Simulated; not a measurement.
# Which magnetic order has the lowest energy in KMnF₃?

KMnF₃, cubic, space group Pm3̄m (No. 221), a = 4.189 Å. Several collinear patterns were run to self-consistency, and a Heisenberg model was made from the exchange couplings of one of them. Level: PBEsol+U, with U = 4 eV on Mn d.

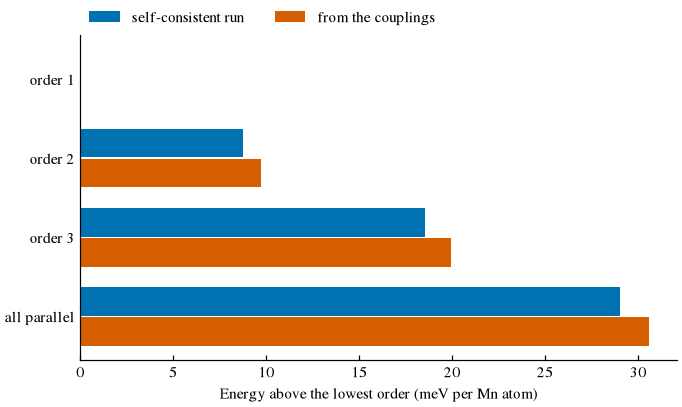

The table tells how many Mn neighbours at a given distance are antiparallel, for the strongest couplings that tell these orders apart (J in meV). Turning one neighbour from parallel to antiparallel adds 2J to the energy per atom.

```
       order  of 6 at 4.19 Å (J = −2.55)  of 12 at 5.92 Å (J = −0.03)  self-consistent (meV)  from couplings (meV)
     order 1                           6                            0                   0.00                  0.00
     order 2                           4                            8                   8.76                  9.76
     order 3                           2                            8                   18.6                  20.0
all parallel                           0                            0                   29.0                  30.6
```

Of the four collinear orders, order 1 is lowest, 8.76 meV under order 2. By the couplings that comes mainly from the neighbours at 4.19 Å, of which 6 point the other way in order 1 and 4 in order 2. The parallel order costs the most, 29.0 meV. Other patterns weren't tried. The couplings were taken from small rotations of the moments in the lowest state alone, yet they place the other orders to within 1.57 meV. In experiment too, the crystal is an antiferromagnet.

Values given without a source come from calculations.

Measured cost of the runs behind these results (PBEsol+U, spin-polarised, KMnF3, cutoff 420 eV), all on 4 threads of Arm Neoverse V1, shared host:

| run | atoms | k-mesh | wall time |
| --- | --- | --- | --- |
| SCF | 5 | 6×6×6 | 2.9 s |
| SCF | 10 | 3×6×6 | 2.8 s |
| SCF | 10 | 6×3×6 | 6.2 s |
| SCF | 10 | 6×6×3 | 5.6 s |
| SCF, exchange couplings and bands, from a saved state | 10 | 3×6×6 | 84 s |

Each time is that of one step. Some steps read the files of earlier runs, which need not all be listed here.
